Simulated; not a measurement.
# TiTe₂: density of states, PBE and PBEsol

TiTe₂ (space group P3̄m1, No. 164), with a = 3.777 Å and c = 6.498 Å. The same cell was run with PBE and PBEsol. Each set counts from its own Fermi level. Curves are smoothed (Gaussian, σ = 0.1 eV).

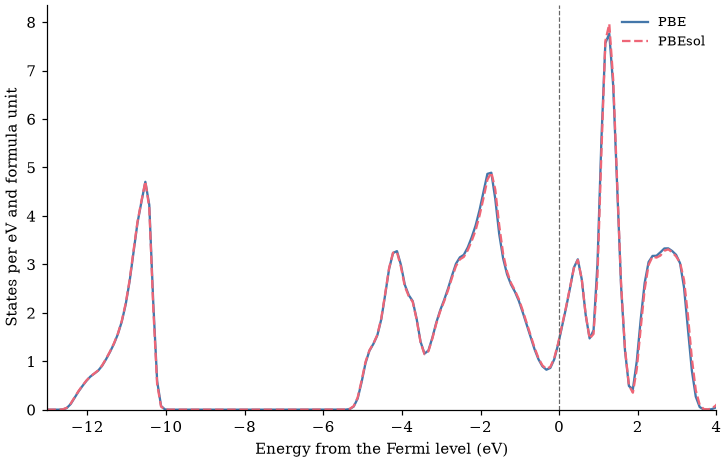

Means are taken over the group of filled bands that holds most of a shell.

| level | states at the Fermi level (per eV and formula unit) | mean energy of filled Te 5s (eV) | mean energy of filled Te 5p (eV) |
| --- | --- | --- | --- |
| PBE | 1.4 | −10.87 | −2.62 |
| PBEsol | 1.5 | −10.88 | −2.62 |

The mean energies in the table differ by less than 0.1 eV.

Spin–orbit coupling is left out; with Te it would split and shift some states. Counted by oxidation states this would be a semiconductor, so the functionals may have closed its gap.

Values given without a source come from calculations.

Wall times of the underlying runs (SCF, bands and DOS, TiTe2, 3 atoms, k-mesh 12×12×4, cutoff 420 eV, dense mesh 18×18×8), all on 2 threads of Arm Neoverse V1, shared host:

| level | wall time |
| --- | --- |
| PBE | 20 s |
| PBEsol | 20 s |
